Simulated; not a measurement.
# WNH (septet): RPA-PBE over vertical spin and charge gaps, def2-TZVPP

How well do these functionals follow the top wave-function level for WNH (septet) over vertical spin and charge gaps?

Program: an electronic-structure code, Gaussian basis. Level of theory: def2-TZVPP, all electrons in the functionals, frozen cores in the correlation of double hybrids and RPA. These are calculated values, not measurements.

Plan: RPA-PBE, at charge 0, septet; charge 0, quintet; charge 0, nonet; charge 1, sextet; charge 1, octet.

6 further runs of the same task are left out: 1 for a known fault of the program, 5 set aside as unsound or not needed.

## 1. The system

The geometry is a PBE0/def2-TZVP stationary point (not a proven minimum). No spin-orbit coupling is included. Elements past krypton take def2 core potentials.

3 atoms, charge 0, spin multiplicity 7.

Atoms are counted from 1 here; the program's logs count them from 0.

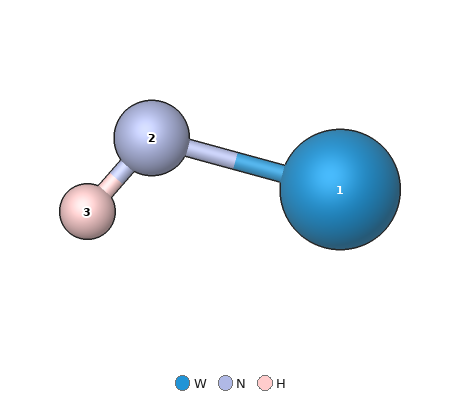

The geometry (tungsten blue, nitrogen light blue, hydrogen pink); atoms are numbered from 1 in the order of the file.

No dispersion term is added.

The geometry shown and the zero of energy belong to the point charge 0, septet. The yardstick, UCCSD(T), and other wave-function levels (R restricted, U unrestricted, valence and pair active spaces) come from earlier runs.

## 2. RPA-PBE, charge 0, septet

The input, in.yaml:

```yaml
crystal:
  periodic: [false, false, false]
  atoms:
    - {symbol: W, position_ang: [0.000000, 0.005869, 0.157615]}
    - {symbol: N, position_ang: [0.000000, -0.131830, -1.895665]}
    - {symbol: H, position_ang: [0.000000, 0.761470, -2.404753]}
basis:
  gaussian: {orbitals: def2-TZVPP}
magnetization: {spin_polarized: true, initial_magnetization: 6}
hamiltonian: {xc: {name: PBE}}
correlation: {method: rpa, electrons: outside_noble_gas}
```

Run with:

```sh
$ dft run in.yaml --threads 2 --pin off --events-out ev --progress --plain --max-ram 16896MiB --backend cuda --devices 0, --max-vram 18GiB
```

Output:

```text
Functional definition: PBE
  name "PBE"
  cite "Perdew, Burke & Ernzerhof, Phys. Rev. Lett. 77, 3865 (1996) doi:10.1103/PhysRevLett.77.3865"
  parent pbe
  parameter kappa = 0.804
  parameter beta = 0.06672455060314922
  exchange = pbe_x(kappa = kappa, mu = beta*pi^2/3)
  correlation = pbe_c(beta = beta)
647 factors; integrals over basis functions are off by at most 7.5e-4 eV
mean field evaluation 1: about -3319.9983 eV, gradient 3.7e1 eV
mean field evaluation 2: about -3319.9975 eV, gradient 3.7e1 eV
mean field evaluation 4: about -3324.3040 eV, gradient 1.7e1 eV
mean field evaluation 8: about -3326.2585 eV, gradient 1.4e-1 eV
mean field evaluation 16: about -3326.2578 eV, gradient 2.5e-4 eV
mean field evaluation 32: about -3325.6342 eV, gradient 7.3e-5 eV
mean field evaluation 64: about -3324.8875 eV, gradient 5.0e-1 eV
mean field evaluation 96: about -3326.2460 eV, gradient 1.6e0 eV
mean field evaluation 128: about -3304.9217 eV, gradient 2.2e1 eV
mean field -3326.25777578 eV, -122.2377186413 hartree, gradient 3.4e-6 eV, S^2 12.009235; 11 other end points of the search recorded, 0 dependent functions left out
5 core orbitals not correlated: weight in the atoms' cores, before any rotation towards them, 0.999 or more for the frozen orbitals, at most 0.001 for the correlated occupied ones
reference -3301.77359588 eV, -121.3379416262 hartree; 9, 3 occupied and 87, 93 virtual orbitals, 647 factors
Total energy: -3315.39117808 eV, -121.8383785416 hartree
```

It took 14 s on 1 × H100 (card shared with other runs) with 2 threads of AMD EPYC 7R13, shared host; peak host memory 0.9 GiB.

From the report: ⟨S²⟩ of the determinant 12.009 (pure septet: 12.00).

## 3. RPA-PBE, charge 0, quintet

Edit in.yaml of step 2 so:

```diff
@@ -8,3 +8,3 @@
   gaussian: {orbitals: def2-TZVPP}
-magnetization: {spin_polarized: true, initial_magnetization: 6}
+magnetization: {spin_polarized: true, initial_magnetization: 4}
 hamiltonian: {xc: {name: PBE}}
```

Same command.

Output (excerpt; [...] marks lines left out):

```text
Functional definition: PBE
  name "PBE"
  cite "Perdew, Burke & Ernzerhof, Phys. Rev. Lett. 77, 3865 (1996) doi:10.1103/PhysRevLett.77.3865"
  parent pbe
[...]
647 factors; integrals over basis functions are off by at most 7.5e-4 eV
[...]
mean field -3327.92739214 eV, -122.2990759108 hartree, gradient 8.2e-6 eV, S^2 6.213209; 6 other end points of the search recorded, 0 dependent functions left out
5 core orbitals not correlated: weight in the atoms' cores, before any rotation towards them, 0.999 or more for the frozen orbitals, at most 0.000 for the correlated occupied ones
reference -3301.18334166 eV, -121.3162501837 hartree; 8, 4 occupied and 88, 92 virtual orbitals, 647 factors
Total energy: -3316.90507669 eV, -121.8940132895 hartree
```

Wall time 3.2 s (1 × H100 (card shared with other runs) with 2 threads of AMD EPYC 7R13, shared host); peak host memory 0.9 GiB.

From the report: ⟨S²⟩ of the determinant 6.213 (pure quintet: 6.00).

From charge 0, septet: -1.514 eV.

## 4. RPA-PBE, charge 0, nonet

Edit in.yaml of step 3 so:

```diff
@@ -8,3 +8,3 @@
   gaussian: {orbitals: def2-TZVPP}
-magnetization: {spin_polarized: true, initial_magnetization: 4}
+magnetization: {spin_polarized: true, initial_magnetization: 8}
 hamiltonian: {xc: {name: PBE}}
```

Launched as before.

Output (excerpt; [...] marks lines left out):

```text
Functional definition: PBE
  name "PBE"
  cite "Perdew, Burke & Ernzerhof, Phys. Rev. Lett. 77, 3865 (1996) doi:10.1103/PhysRevLett.77.3865"
  parent pbe
[...]
647 factors; integrals over basis functions are off by at most 7.5e-4 eV
[...]
mean field -3321.92538171 eV, -122.0785060961 hartree, gradient 1.6e-6 eV, S^2 20.004229; 7 other end points of the search recorded, 0 dependent functions left out
5 core orbitals not correlated: weight in the atoms' cores, before any rotation towards them, 0.998 or more for the frozen orbitals, at most 0.001 for the correlated occupied ones
reference -3299.42153762 eV, -121.2515050793 hartree; 10, 2 occupied and 86, 94 virtual orbitals, 647 factors
Total energy: -3311.41738466 eV, -121.6923443270 hartree
```

Run time: 19 s. Hardware: 1 × H100 (card shared with other runs) with 2 threads of AMD EPYC 7R13, shared host; peak host memory 0.89 GiB.

From the report: ⟨S²⟩ of the determinant 20.004 (pure nonet: 20.00).

From charge 0, septet: +3.974 eV.

## 5. RPA-PBE, charge 1, sextet

Edit in.yaml of step 4 so:

```diff
@@ -8,3 +8,4 @@
   gaussian: {orbitals: def2-TZVPP}
-magnetization: {spin_polarized: true, initial_magnetization: 8}
+total_charge: 1
+magnetization: {spin_polarized: true, initial_magnetization: 5}
 hamiltonian: {xc: {name: PBE}}
```

Launched as before.

Output (excerpt; [...] marks lines left out):

```text
Functional definition: PBE
  name "PBE"
  cite "Perdew, Burke & Ernzerhof, Phys. Rev. Lett. 77, 3865 (1996) doi:10.1103/PhysRevLett.77.3865"
  parent pbe
[...]
647 factors; integrals over basis functions are off by at most 7.5e-4 eV
[...]
mean field -3318.74479258 eV, -121.9616216012 hartree, gradient 1.6e-6 eV, S^2 8.777415; 8 other end points of the search recorded, 0 dependent functions left out
5 core orbitals not correlated: weight in the atoms' cores, before any rotation towards them, 0.999 or more for the frozen orbitals, at most 0.000 for the correlated occupied ones
reference -3294.41960451 eV, -121.0676874281 hartree; 8, 3 occupied and 88, 93 virtual orbitals, 647 factors
Total energy: -3307.80850509 eV, -121.5597204489 hartree
```

It took 17 s on 1 × H100 (card shared with other runs) with 2 threads of AMD EPYC 7R13, shared host; peak host memory 0.9 GiB.

From the report: ⟨S²⟩ of the determinant 8.777 (pure sextet: 8.75).

From charge 0, septet: +7.583 eV.

## 6. RPA-PBE, charge 1, octet

Edit in.yaml of step 5 so:

```diff
@@ -9,3 +9,3 @@
 total_charge: 1
-magnetization: {spin_polarized: true, initial_magnetization: 5}
+magnetization: {spin_polarized: true, initial_magnetization: 7}
 hamiltonian: {xc: {name: PBE}}
```

Same command.

Output (excerpt; [...] marks lines left out):

```text
Functional definition: PBE
  name "PBE"
  cite "Perdew, Burke & Ernzerhof, Phys. Rev. Lett. 77, 3865 (1996) doi:10.1103/PhysRevLett.77.3865"
  parent pbe
[...]
647 factors; integrals over basis functions are off by at most 7.5e-4 eV
[...]
mean field -3316.52410164 eV, -121.8800127146 hartree, gradient 2.3e-6 eV, S^2 15.754524; 1 other end points of the search recorded, 0 dependent functions left out
5 core orbitals not correlated: weight in the atoms' cores, before any rotation towards them, 0.998 or more for the frozen orbitals, at most 0.001 for the correlated occupied ones
reference -3294.75028987 eV, -121.0798398909 hartree; 9, 2 occupied and 87, 94 virtual orbitals, 647 factors
Total energy: -3305.88009560 eV, -121.4888527073 hartree
```

Run time: 3.8 s. Hardware: 1 × H100 (card shared with other runs) with 2 threads of AMD EPYC 7R13, shared host; peak host memory 0.88 GiB.

From the report: ⟨S²⟩ of the determinant 15.755 (pure octet: 15.75).

From charge 0, septet: +9.511 eV.

## 7. Against the wave-function levels

No level is safe as a reference over these points; UCCSD(T) serves as a yardstick only. It comes from earlier runs at the same points. Energies in eV, counted from charge 0, septet; blanks weren't run or aren't comparable.

```tsv
level	septet to quintet	septet to nonet	ionisation to the sextet cation	ionisation to the octet cation
UCCSD(T)	-1.374	3.868	7.437	9.121
RPA-PBE	-1.514	3.974	7.583	9.511
```

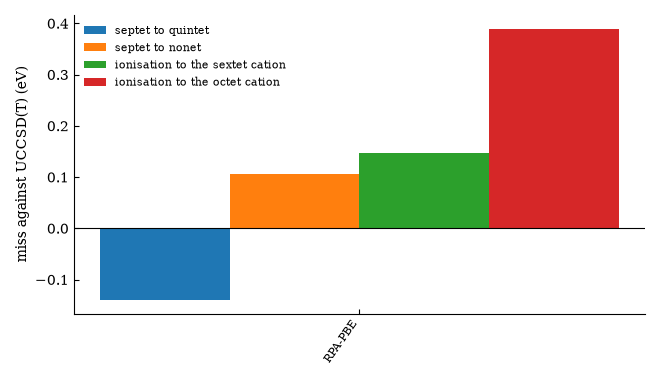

Misses of the gaps against UCCSD(T).

Largest miss and mean time a point (UCCSD(T) took 25 s a point; shared hosts):

```tsv
level	largest miss (eV)	where	time a point
RPA-PBE	+0.390	ionisation to the octet cation	11 s
```

## 8. Outcome

| quantity | value |
| --- | --- |
| septet to quintet, UCCSD(T) | -1.374 eV |
| septet to nonet, UCCSD(T) | 3.868 eV |
| ionisation to the sextet cation, UCCSD(T) | 7.437 eV |
| ionisation to the octet cation, UCCSD(T) | 9.121 eV |
| largest miss, RPA-PBE | +0.390 eV (ionisation to the octet cation) |

In words: RPA-PBE strays by up to 0.390 eV, at ionisation to the octet cation. Functionals and the yardstick converge differently with the basis, so part of each miss in def2-TZVPP is the basis. The yardstick itself may be off where one determinant is a poor start.
